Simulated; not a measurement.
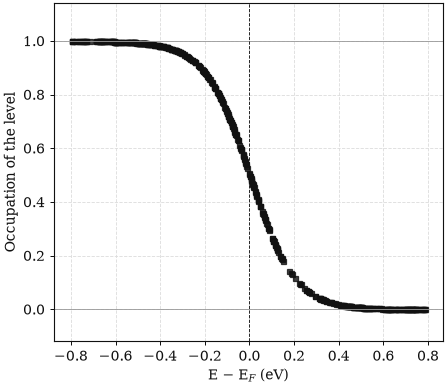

Occupations of the one-electron levels of the k mesh against their energy, from a run on Ti$_{3}$Ag, space group Cmmm (No. 65), 4 atoms in the cell, with the program.

Which smearing scheme was used (Fermi-Dirac, Gaussian, Methfessel-Paxton or cold), and about what width?

Answer. Fermi-Dirac smearing with a width of 0.1 eV. The occupations stay between 0 and 1 and have long exponential tails; the slope at the Fermi level is 1/(4 × width).

The run behind this (4 atoms in its input) took 6.5 s on one thread of Arm Neoverse V2. The host was shared, and the program was a development build.
